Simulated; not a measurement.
# Charge state +1 of Li_i (8-fold void) in Li2O (Fm-3m)

Aim: the structure, spin and electronic states of Li_i (8-fold void) in Li2O (Fm-3m) with charge +1. The model is a cell of 81 host atoms with 1 Li put in.

Method: plane-wave PAW DFT, PBEsol and r2SCAN; relaxation and single points of a defect supercell at fixed charge in a uniform background.

**1. Starting point**

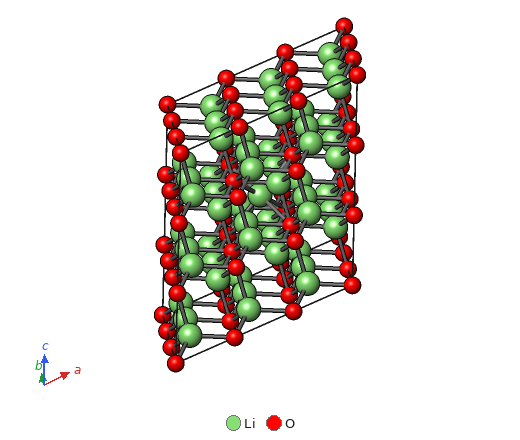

The starting structure, seen slightly off an axis (lithium green, oxygen red). Some periodic images of atoms are drawn too.

The cell holds 82 atoms: 55 Li and 27 O. Its edges and angles: a = 9.712 Å, b = 9.712 Å, c = 9.712 Å, α = 60.0°, β = 60.0°, γ = 60.0°. It derives from Li2O (space group Fm-3m). Nearest the centre at fractional (0.167, 0.833, 0.833): Li82 at 0.00 Å, Li16 at 1.98 Å, Li53 at 1.98 Å, Li22 at 1.98 Å, Li26 at 1.98 Å, Li20 at 1.98 Å, Li79 at 1.98 Å, Li8 at 1.98 Å. The cell carries charge +1.

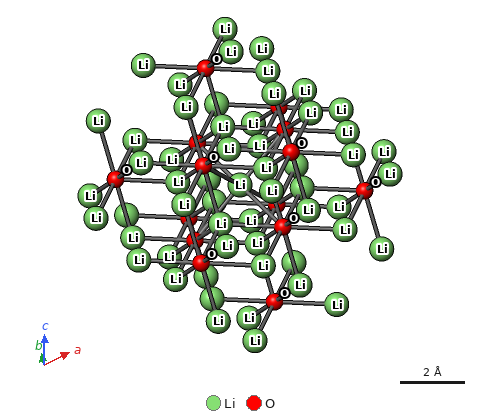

The atoms within 5 Å of the centre.

Screening for the image-charge correction: ε∞ = 2.94, ε0 = 7.44, from a response run on this crystal (DFPT, PBEsol) at that run's own cell.

The cell's shortest repeat is 9.7 Å.

**2. Geometry, PBEsol**

Each atom starts 0.05 Å or so off its site in a random direction: a symmetric start keeps its symmetry, and would miss off-centre moves and Jahn–Teller distortions. Forces are taken at one point at (¼, ¼, ¼). The cell holds 1 electron fewer than the neutral one, with a uniform background that keeps it neutral on the whole.

The input, qp1.relax/input.yaml:

```yaml
crystal:
  lattice:
    - [0.0, 6.86718926, 6.86718926]
    - [6.86718926, 0.0, 6.86718926]
    - [6.86718926, 6.86718926, 0.0]
  atoms:
    - { symbol: Li, position: [0.25, 0.25, 0.25] }
    - { symbol: Li, position: [0.08333333, 0.08333333, 0.08333333] }
    - { symbol: O, position: [0.0, 0.0, 0.0] }
    - { symbol: Li, position: [0.25, 0.25, 0.58333333] }
    - { symbol: Li, position: [0.08333333, 0.08333333, 0.41666667] }
    - { symbol: O, position: [0.0, 0.0, 0.33333333] }
    - { symbol: Li, position: [0.25, 0.25, 0.91666667] }
    - { symbol: Li, position: [0.08333333, 0.08333333, 0.75] }
    - { symbol: O, position: [0.0, 0.0, 0.66666667] }
    - { symbol: Li, position: [0.25, 0.58333333, 0.25] }
    - { symbol: Li, position: [0.08333333, 0.41666667, 0.08333333] }
    - { symbol: O, position: [0.0, 0.33333333, 0.0] }
    - { symbol: Li, position: [0.25, 0.58333333, 0.58333333] }
    - { symbol: Li, position: [0.08333333, 0.41666667, 0.41666667] }
    - { symbol: O, position: [0.0, 0.33333333, 0.33333333] }
    - { symbol: Li, position: [0.25, 0.58333333, 0.91666667] }
    - { symbol: Li, position: [0.08333333, 0.41666667, 0.75] }
    - { symbol: O, position: [0.0, 0.33333333, 0.66666667] }
    - { symbol: Li, position: [0.25, 0.91666667, 0.25] }
    - { symbol: Li, position: [0.08333333, 0.75, 0.08333333] }
    - { symbol: O, position: [0.0, 0.66666667, 0.0] }
    - { symbol: Li, position: [0.25, 0.91666667, 0.58333333] }
    - { symbol: Li, position: [0.08333333, 0.75, 0.41666667] }
    - { symbol: O, position: [0.0, 0.66666667, 0.33333333] }
    - { symbol: Li, position: [0.25, 0.91666667, 0.91666667] }
    - { symbol: Li, position: [0.08333333, 0.75, 0.75] }
    - { symbol: O, position: [0.0, 0.66666667, 0.66666667] }
    - { symbol: Li, position: [0.58333333, 0.25, 0.25] }
    - { symbol: Li, position: [0.41666667, 0.08333333, 0.08333333] }
    - { symbol: O, position: [0.33333333, 0.0, 0.0] }
    - { symbol: Li, position: [0.58333333, 0.25, 0.58333333] }
    - { symbol: Li, position: [0.41666667, 0.08333333, 0.41666667] }
    - { symbol: O, position: [0.33333333, 0.0, 0.33333333] }
    - { symbol: Li, position: [0.58333333, 0.25, 0.91666667] }
    - { symbol: Li, position: [0.41666667, 0.08333333, 0.75] }
    - { symbol: O, position: [0.33333333, 0.0, 0.66666667] }
    - { symbol: Li, position: [0.58333333, 0.58333333, 0.25] }
    - { symbol: Li, position: [0.41666667, 0.41666667, 0.08333333] }
    - { symbol: O, position: [0.33333333, 0.33333333, 0.0] }
    - { symbol: Li, position: [0.58333333, 0.58333333, 0.58333333] }
    - { symbol: Li, position: [0.41666667, 0.41666667, 0.41666667] }
    - { symbol: O, position: [0.33333333, 0.33333333, 0.33333333] }
    - { symbol: Li, position: [0.58333333, 0.58333333, 0.91666667] }
    - { symbol: Li, position: [0.41666667, 0.41666667, 0.75] }
    - { symbol: O, position: [0.33333333, 0.33333333, 0.66666667] }
    - { symbol: Li, position: [0.58333333, 0.91666667, 0.25] }
    - { symbol: Li, position: [0.41666667, 0.75, 0.08333333] }
    - { symbol: O, position: [0.33333333, 0.66666667, 0.0] }
    - { symbol: Li, position: [0.58333333, 0.91666667, 0.58333333] }
    - { symbol: Li, position: [0.41666667, 0.75, 0.41666667] }
    - { symbol: O, position: [0.33333333, 0.66666667, 0.33333333] }
    - { symbol: Li, position: [0.58333333, 0.91666667, 0.91666667] }
    - { symbol: Li, position: [0.41666667, 0.75, 0.75] }
    - { symbol: O, position: [0.33333333, 0.66666667, 0.66666667] }
    - { symbol: Li, position: [0.91666667, 0.25, 0.25] }
    - { symbol: Li, position: [0.75, 0.08333333, 0.08333333] }
    - { symbol: O, position: [0.66666667, 0.0, 0.0] }
    - { symbol: Li, position: [0.91666667, 0.25, 0.58333333] }
    - { symbol: Li, position: [0.75, 0.08333333, 0.41666667] }
    - { symbol: O, position: [0.66666667, 0.0, 0.33333333] }
    - { symbol: Li, position: [0.91666667, 0.25, 0.91666667] }
    - { symbol: Li, position: [0.75, 0.08333333, 0.75] }
    - { symbol: O, position: [0.66666667, 0.0, 0.66666667] }
    - { symbol: Li, position: [0.91666667, 0.58333333, 0.25] }
    - { symbol: Li, position: [0.75, 0.41666667, 0.08333333] }
    - { symbol: O, position: [0.66666667, 0.33333333, 0.0] }
    - { symbol: Li, position: [0.91666667, 0.58333333, 0.58333333] }
    - { symbol: Li, position: [0.75, 0.41666667, 0.41666667] }
    - { symbol: O, position: [0.66666667, 0.33333333, 0.33333333] }
    - { symbol: Li, position: [0.91666667, 0.58333333, 0.91666667] }
    - { symbol: Li, position: [0.75, 0.41666667, 0.75] }
    - { symbol: O, position: [0.66666667, 0.33333333, 0.66666667] }
    - { symbol: Li, position: [0.91666667, 0.91666667, 0.25] }
    - { symbol: Li, position: [0.75, 0.75, 0.08333333] }
    - { symbol: O, position: [0.66666667, 0.66666667, 0.0] }
    - { symbol: Li, position: [0.91666667, 0.91666667, 0.58333333] }
    - { symbol: Li, position: [0.75, 0.75, 0.41666667] }
    - { symbol: O, position: [0.66666667, 0.66666667, 0.33333333] }
    - { symbol: Li, position: [0.91666667, 0.91666667, 0.91666667] }
    - { symbol: Li, position: [0.75, 0.75, 0.75] }
    - { symbol: O, position: [0.66666667, 0.66666667, 0.66666667] }
    - { symbol: Li, position: [0.166667, 0.833333, 0.833333] }
  host:
    repeats: [3, 3, 3]
    atoms:
      - { symbol: Li, position: [0.75, 0.75, 0.75] }
      - { symbol: Li, position: [0.25, 0.25, 0.25] }
      - { symbol: O, position: [0.0, 0.0, 0.0] }
total_charge: 1
basis:
  ecutwfc: 420
  xc_grid: 2
hamiltonian:
  xc: pbesol
  pseudopotentials: { kind: paw, paw: { folder: soft_1 }, xc_functional: pbe }
kpoints:
  mp_grid: { grid: [1, 1, 1], shift: [0.25, 0.25, 0.25] }
scf:
  occupations: { method: fixed }
  max_iter: 60
output:
  forces: true
  charged_corrections:
    epsilon: 2.94
    static_epsilon: 7.44
    defect_position: [0.166667, 0.833333, 0.833333]
relax:
  f_tol: 0.02
  max_steps: 80
  random_displacement: { amplitude: 0.05, seed: 911 }
checkpoint:
  write: "../qp1.relax.run"
  compress: false
  write_wavefunctions: true
  write_every: 100000
```

Launch:

```sh
$ dft run input.yaml --threads 4 --pin off --max-ram 7536MiB --backend cpu --events-out ev --progress --plain --runs-dir out
```

Numbers of over 12 decimals in the logs are rounded to 6 here.

Output:

```text
[... repeated set-up lines and file paths are left out, and long positions are rounded to six places ...]
Engine: dft, aarch64-unknown-linux-gnu
Pseudopotentials: kind: paw
Pseudopotential: Li, paw, valence charge 3, recommended cutoff 420 eV (normal), soft_1/Li.paw
Pseudopotential: O, paw, valence charge 6, recommended cutoff 420 eV (normal), soft_1/O.paw
Functional definition: PBEsol
  exchange = pbesol_x
  correlation = pbesol_c
Crystal: 82 atoms, lattice volume = 647.690 Å³
Basis set: ecut = 420 eV, 12627 PW (Γ), exchange–correlation on 144×144×144 points (8 copies of the dense FFT grid, shifted against one another)
Bands: 245, of which v1, the nominal top of the filled ones, is band 163 counted from 1 (162 counted from 0)
Symmetry: 1 space group operations
k-points: 1
Non-local potential: Li, projectors of the file, l = 0: 3, l = 1: 2, l = 2: 1
Non-local potential: O, projectors of the file, l = 0: 2, l = 1: 2, l = 2: 1
PAW form: soft (Blöchl's): semilocal exchange-correlation on the pseudo side does not see the compensation charge
PAW frozen core: O, regenerated for the run's functional, and the local potential with it (the file was generated under x = pbe(κ = 0.804, μ = 0.219515), c = pbe(β = 0.066725))
PAW one-centre angular grid: Li, 110 points (default); XC on 64 Gauss nodes
PAW one-centre angular grid: O, 110 points (default); XC on 64 Gauss nodes
Initial density: superposition of atomic densities (chi_scale 0.1, normalization cell, long waves kept (reshape's long-wave potential 0.18 eV rms))
Initial wavefunctions: pseudopotential atomic-orbital guess
Functional: x = pbesol(κ = 0.804, μ = 0.123457), c = pbesol(β = 0.046)
SCF iter   1: F=—  HF=-26391.440381 eV  |F-HF|=—  |Δ(HF+E_count)|=         —  Δρ=5.17e-2  dr2=1.26e1  ethr=3.10e-3  ⟨swp⟩=4.0  Hψ=826  notcnv=0  defer=78
preconditioner: auto → Resta (q_TF=auto, 2.433 Å⁻¹)  ε∞=2.9  [insulator: Δε(μ)=5.035 eV  Ē_g=15.462 eV  n_scr=168 (ndim 8)  ℏωp=21.4 eV  f_vac=0.000  ε∞_Penn≈2.9]
SCF iter   2: F=—  HF=-26391.573681 eV  |F-HF|=—  |Δ(HF+E_count)|=   1.33e-1  Δρ=2.96e-2  dr2=4.53e0  ethr=3.10e-3  ⟨swp⟩=2.0  Hψ=257  notcnv=0  defer=78
SCF iter   3: F=—  HF=-26392.562602 eV  |F-HF|=—  |Δ(HF+E_count)|=   9.89e-1  Δρ=1.54e-2  dr2=1.10e0  ethr=1.39e-3  ⟨swp⟩=2.0  Hψ=279  notcnv=0  defer=79
SCF iter   4: F=—  HF=-26392.324945 eV  |F-HF|=—  |Δ(HF+E_count)|=   2.38e-1  Δρ=2.31e-3  dr2=3.10e-2  ethr=3.37e-4  ⟨swp⟩=2.0  Hψ=364  notcnv=0  defer=79
SCF iter   5: F=—  HF=-26392.354193 eV  |F-HF|=—  |Δ(HF+E_count)|=   2.92e-2  Δρ=9.50e-4  dr2=4.23e-3  ethr=9.49e-6  ⟨swp⟩=2.0  Hψ=250  notcnv=0  defer=80
SCF iter   6: F=—  HF=-26392.355360 eV  |F-HF|=—  |Δ(HF+E_count)|=   1.17e-3  Δρ=5.46e-4  dr2=1.47e-3  ethr=1.30e-6  ⟨swp⟩=2.0  Hψ=277  notcnv=0  defer=80
SCF iter   7: F=—  HF=-26392.355254 eV  |F-HF|=—  |Δ(HF+E_count)|=   1.07e-4  Δρ=1.37e-4  dr2=9.63e-5  ethr=4.51e-7  ⟨swp⟩=2.0  Hψ=269  notcnv=0  defer=80
SCF iter   8: F=—  HF=-26392.355276 eV  |F-HF|=—  |Δ(HF+E_count)|=   2.21e-5  Δρ=5.75e-5  dr2=1.60e-5  ethr=2.95e-8  ⟨swp⟩=2.0  Hψ=269  notcnv=0  defer=80
SCF iter   9: F=-26392.355274 eV  HF=-26392.355274 eV  |F-HF|=8.38e-8  |Δ(HF+E_count)|=   1.72e-6  Δρ=5.60e-6  dr2=1.51e-7  ethr=3.07e-9  ⟨swp⟩=3.0  Hψ=517  notcnv=0
SCF 1 converged in 9 iterations: F = -26392.355274 eV  dr2 = 1.51e-7
  greatest PAW one-centre occupation: 1.000 electrons in one spin orbital (limit 2), on the Li atom at site 21 (counted from 0), in its partial waves of l = 0
relax step   1: F+E_penalty+E_count = -26392.35527408 eV  Δ(F+E_penalty+E_count) = +0.000e0 eV  max|allowed force component| = 1.964e0 eV/Å  Δτ_max = 0.0000 Å  (9 SCF iters, dr2 threshold 1.00e-5 eV, accepted)
[... the SCF cycles and remarks between the steps are left out from here to the last step ...]
relax step   2: F+E_penalty+E_count = -26393.75297483 eV  Δ(F+E_penalty+E_count) = -1.398e0 eV  max|allowed force component| = 8.952e-1 eV/Å  Δτ_max = 0.0752 Å  (6 SCF iters, dr2 threshold 1.00e-4 eV, accepted)
relax step   3: F+E_penalty+E_count = -26394.31794546 eV  Δ(F+E_penalty+E_count) = -5.650e-1 eV  max|allowed force component| = 3.468e-2 eV/Å  Δτ_max = 0.0886 Å  (6 SCF iters, dr2 threshold 5.01e-5 eV, accepted)
relax step   4: F+E_penalty+E_count = -26394.31794689 eV  Δ(F+E_penalty+E_count) = -1.428e-6 eV  max|allowed force component| = 3.470e-2 eV/Å  Δτ_max = 0.0000 Å  (4 SCF iters, accepted)
SCF iter   1: F=—  HF=-26394.317367 eV  |F-HF|=—  |Δ(HF+E_count)|=         —  Δρ=8.27e-4  dr2=2.17e-3  ethr=1.32e-5  ⟨swp⟩=5.0  Hψ=442  notcnv=0  defer=79
SCF iter   2: F=—  HF=-26394.318062 eV  |F-HF|=—  |Δ(HF+E_count)|=   6.96e-4  Δρ=4.43e-4  dr2=6.53e-4  ethr=6.66e-7  ⟨swp⟩=1.0  Hψ=253  notcnv=0  defer=78
SCF iter   3: F=—  HF=-26394.318376 eV  |F-HF|=—  |Δ(HF+E_count)|=   3.13e-4  Δρ=1.65e-4  dr2=1.37e-4  ethr=2.00e-7  ⟨swp⟩=2.0  Hψ=330  notcnv=0  defer=78
SCF iter   4: F=—  HF=-26394.318332 eV  |F-HF|=—  |Δ(HF+E_count)|=   4.36e-5  Δρ=2.34e-5  dr2=2.15e-6  ethr=4.19e-8  ⟨swp⟩=2.0  Hψ=275  notcnv=0  defer=78
SCF iter   5: F=—  HF=-26394.318682 eV  |F-HF|=—  |Δ(HF+E_count)|=   3.50e-4  Δρ=6.35e-6  dr2=1.77e-7  ethr=6.61e-10  ⟨swp⟩=2.0  Hψ=330  notcnv=0  defer=78
SCF iter   6: F=-26394.318681 eV  HF=-26394.318682 eV  |F-HF|=5.23e-8  |Δ(HF+E_count)|=   3.84e-8  Δρ=3.98e-6  dr2=7.48e-8  ethr=3.07e-11  ⟨swp⟩=3.0  Hψ=575  notcnv=0
SCF 5 converged in 6 iterations: F = -26394.318681 eV  dr2 = 7.48e-8
relax step   5: F+E_penalty+E_count = -26394.31868149 eV  Δ(F+E_penalty+E_count) = -7.346e-4 eV  max|allowed force component| = 1.583e-2 eV/Å  Δτ_max = 0.0168 Å  (6 SCF iters, accepted)
NSCF: frozen V_eff on 1 k-points
the band table was solved once a step of the walk had ended and its energy, with any forces and stress, was formed, with the checks that follow a solve (1182 applications of the Hamiltonian). They found nothing against the state; [...]
SCF converged after 6 iterations
Free energy (F): -26394.318681 eV
Harris-Foulkes:  -26394.318682 eV  (|F-HF|=5.23e-8)
Internal energy: -26394.318681 eV  (E = F + TS)
E sigma→0 (E₀):  -26394.318681 eV
Fermi energy:    3.008222 eV
--- Per-component energies (eV) ---
  E_band       = -4658.159868
  E_kinetic    = 5539.498751
  E_local      = -15541.954830  (includes V_loc(G=0)·N_el)
  E_nonlocal   = 368.381046
  E_hartree    = 5103.582399
  E_xc         = -2446.696298
  E_vxc        = -3150.039837  (∫ρ·V_xc dr)
  E_paw        = -5486.561985  (= ΣΔE_a)
  E_vpaw       = -2081.236618  (= ΣTr[D̂ρ^β])
  E_aug_tail   = 0.037213  (compensation charges beyond the density's cutoff)
  E_ewald      = -13931.557751
  E_core_change = 0.952774  (= ΣΔE_core)
  E_smearing   = -0.000000  (= −TS)
  E_closure    = -0.000000  (closes the sum)
  E_deformation_potential = 18.008256  (in the stress; not in F)
  Σ components = -26394.318681   (vs F -26394.318681, Δ=0.00e0)
--- Forces (eV/Å), atoms counted from 1 ---
  atom   1  Li    -0.00126142    -0.00931800     0.01339446
  atom   2  Li     0.00021169     0.00963036    -0.01332766
  [... 5 atoms left out ...]
  atom   8  Li     0.00429263     0.00588790    -0.01247696
  [... 7 atoms left out ...]
  atom  16  Li    -0.00451542    -0.00697561     0.01243399
  [... 3 atoms left out ...]
  atom  20  Li     0.00128033     0.00876302    -0.01437513
  [... 1 atom left out ...]
  atom  22  Li    -0.00138247    -0.00576932     0.01385348
  [... 2 atoms left out ...]
  atom  25  Li    -0.00066456    -0.00774008     0.01524044
  atom  26  Li     0.00158827     0.00697182    -0.01391626
  [... 26 atoms left out ...]
  atom  53  Li     0.00092644     0.01056340    -0.01306228
  atom  54  O     -0.00290491    -0.00368981     0.00239339
  [... 24 atoms left out ...]
  atom  79  Li     0.00062286    -0.01022292     0.01331319
  [... 2 atoms left out ...]
  atom  82  Li     0.00174489     0.00015973     0.00036568
  max |Σ_I F_I| component: 2.18e-5 eV/Å
--- Charged-cell corrections in eV (Makov–Payne, q = +1.000 e, ε = 7.440) ---
  F (periodic)     = -26394.318681  (uncorrected; the corrections below are reported, never added to it)
  E_corr1          = +0.323047  (monopole, q²α_M/2εL)
  F Makov-Payne    = -26393.995634  (F + E_corr1; no measured alignment; for a localised charge, not one spread in a band: unchecked)
  no potential alignment in this run, which stands beside a crystal: run the host's input off dft write-host-input, and read the two finished runs by dft place-levels (neither reads a slab, a wire or a sheet, whose cell leaves a vacuum)
--- Band table (eV) ---
  k-point 0: bands = ["-40.7189", "-39.1973", "-39.1544", "-39.1396", [... 237 left out ...] "16.1993", "16.2042", "16.3210", "16.3350"]
--- Relaxed structure (5 steps of the walk, 5 accepted, 0 SCFs on fresh bases) ---
  F+E_penalty+E_count = -26394.31868149 eV   max|allowed force component| = 1.583e-2 eV/Å
  atoms:
    - { symbol: Li, position: [0.251117, 0.248676, 0.249995] }
    - { symbol: Li, position: [0.083461, 0.084546, 0.084965] }
    [... 5 atoms left out ...]
    - { symbol: Li, position: [0.078873, 0.099886, 0.744329] }
    [... 7 atoms left out ...]
    - { symbol: Li, position: [0.256242, 0.565174, 0.922703] }
    [... 3 atoms left out ...]
    - { symbol: Li, position: [0.078757, 0.743932, 0.100622] }
    [... 1 atom left out ...]
    - { symbol: Li, position: [0.256353, 0.921260, 0.566245] }
    [... 2 atoms left out ...]
    - { symbol: Li, position: [0.256538, 0.921329, 0.922853] }
    - { symbol: Li, position: [0.078612, 0.743734, 0.744077] }
    [... 26 atoms left out ...]
    - { symbol: Li, position: [0.434903, 0.743988, 0.744242] }
    - { symbol: O, position: [0.327719, 0.672375, 0.673395] }
    [... 24 atoms left out ...]
    - { symbol: Li, position: [0.900299, 0.921048, 0.922701] }
    [... 2 atoms left out ...]
    - { symbol: Li, position: [0.167663, 0.832486, 0.833373] }
```

The job ended after 33 s (4 threads of Arm Neoverse V2, shared host; peak memory 1.2 GiB).

The steps of the relaxation:

```csv
step,energy less that of the first step (eV),largest force component (eV/Å)
1,0.0000,1.9641
2,-1.3977,0.8952
3,-1.9627,0.0347
4,-1.9627,0.0347
5,-1.9634,0.0158
```

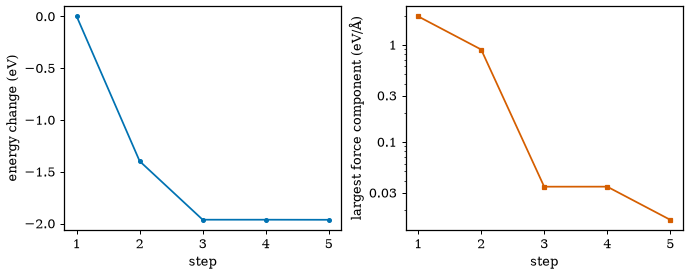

Energy and largest force along the relaxation.

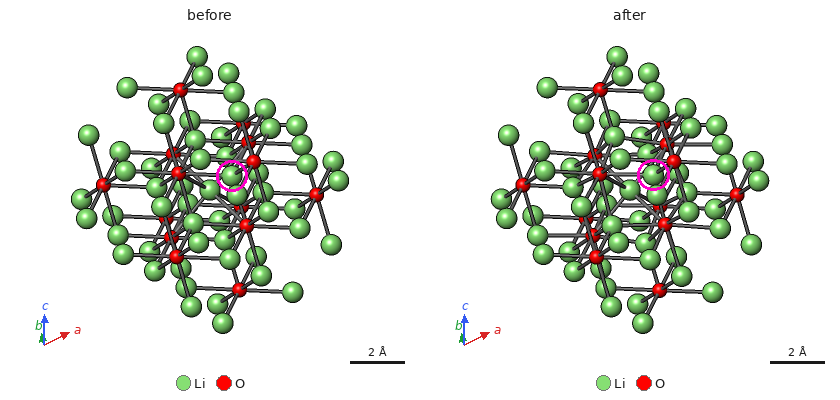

Before and after: the atoms that start within 5 Å of the centre. Li16, which moves most, is ringed if it is among them.

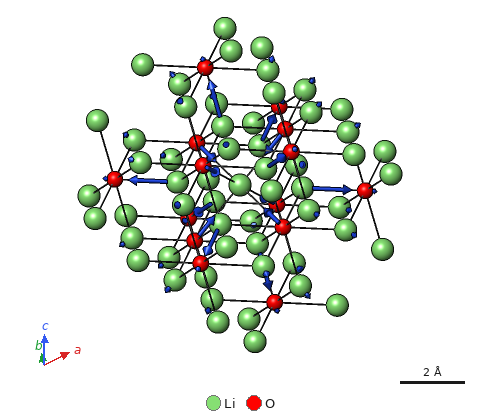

Displacements in the relaxation from the typed sites near the centre, exaggerated, the mean shift taken out; the longest in the cell stands for 0.14 Å.

The atoms that moved most (Å, from the sites as typed, ahead of the random displacement, the mean shift of all atoms taken out):

```csv
atom,dx,dy,dz,length
Li16,-0.079,0.077,-0.083,0.138
Li8,0.079,-0.077,0.082,0.138
Li53,-0.076,0.078,0.083,0.138
Li79,0.076,-0.078,-0.083,0.137
Li22,-0.081,-0.081,0.074,0.137
Li26,-0.079,-0.080,-0.076,0.136
Li20,0.081,0.080,-0.074,0.136
Li25,0.079,0.080,0.076,0.136
```

The largest force component ends at 0.0158 eV/Å, within the tolerance of 0.02 eV/Å. The energy fell by 1.96 eV, counted from the randomly displaced start.

Neighbours of Li82 at the end:

| atom | distance (Å) |
| --- | --- |
| Li26 | 2.118 |
| Li22 | 2.118 |
| Li25 | 2.119 |
| Li53 | 2.119 |
| Li20 | 2.119 |
| Li16 | 2.120 |
| Li79 | 2.120 |
| Li8 | 2.120 |

(Part 1 of 2 ends here.)

[Logs are printed without paths, hosts, clocks, repeated set-up lines and the standing remarks that a program may print on its own settings, such as how far it seeks lower states.]

[Hosts, paths, dates, database ids (printed as entryN), source tags and the programs' standing remarks are cut or masked in the printed files.]

[A defect's name tells the site on which it was built; relaxed atoms can leave that site.]

[For some hosts the program warned that the k-mesh of the response run may be too coarse for force constants and the static dielectric constant; such warnings are not shown here.]
